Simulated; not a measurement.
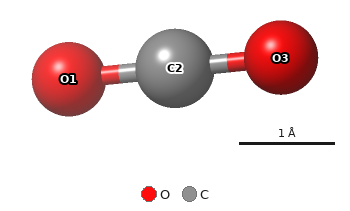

Fig. 1: The input geometry (ball-and-stick view, seen at a tilt; atoms are numbered from 1 in the order of the input). Bond lengths as drawn: C–O 1.16 Å.

**Run report: CO2, single-point calculation**

- system: CO2
- method: RHF-MP2, frozen core/def2-QZVPP

The geometry comes from this level: PBE0-D4/def2-TZVP.

The input
```yaml
crystal:
  periodic: [false, false, false]
  atoms:
    - {symbol: O, position_ang: [0.784003, 0.598869, -0.193741]}
    - {symbol: C, position_ang: [0.652399, 1.746698, -0.251031]}
    - {symbol: O, position_ang: [0.520829, 2.894541, -0.308328]}
basis:
  gaussian: {orbitals: "def2-QZVPP.json"}
correlation: {method: mp2}
```

Launch command:
```bash
dft run in.yaml --threads 4 --pin off --events-out ev --progress --plain --max-ram 9574MiB
```

What the program printed
```
Functional definition: HF
  name "HF"
  cite "Fock, Z. Phys. 61, 126 (1930) doi:10.1007/BF01340294"
  parent pbe
  exchange = exact_x
  correlation = 0
1096 factors; integrals over basis functions are off by at most 9.9e-4 eV
mean field evaluation 1: about -5105.9169 eV, gradient 3.8e1 eV
mean field evaluation 2: about -5105.9176 eV, gradient 3.8e1 eV
mean field evaluation 4: about -5108.2437 eV, gradient 2.1e0 eV
mean field evaluation 8: about -5108.2593 eV, gradient 1.2e-1 eV
mean field -5108.25938973 eV, -187.7250700702 hartree, gradient 8.1e-7 eV, S^2 0.000000; 0 other end points of the search recorded, 0 dependent functions left out
3 core orbitals not correlated: weight in the atoms' cores, before any rotation towards them, 1.000 or more for the frozen orbitals, at most 0.000 for the correlated occupied ones
reference -5108.25938973 eV, -187.7250700702 hartree; 8, 8 occupied and 160, 160 virtual orbitals, 1096 factors
second order -17.50105998 eV of doubles, -0.00000000 eV of singles
Total energy: -5125.76044972 eV, -188.3682221618 hartree
```

Summary

```tsv
quantity	value
outcome	converged
total energy	−5125.7604 eV
mean-field energy	−5108.2594 eV
SCF solution under orbital rotations	stable
hardware	4 threads of Arm Neoverse V2, 23 GiB of memory available, shared host
wall time	0.85 s (CPU time 2.9 s)
peak memory	0.54 GiB
```
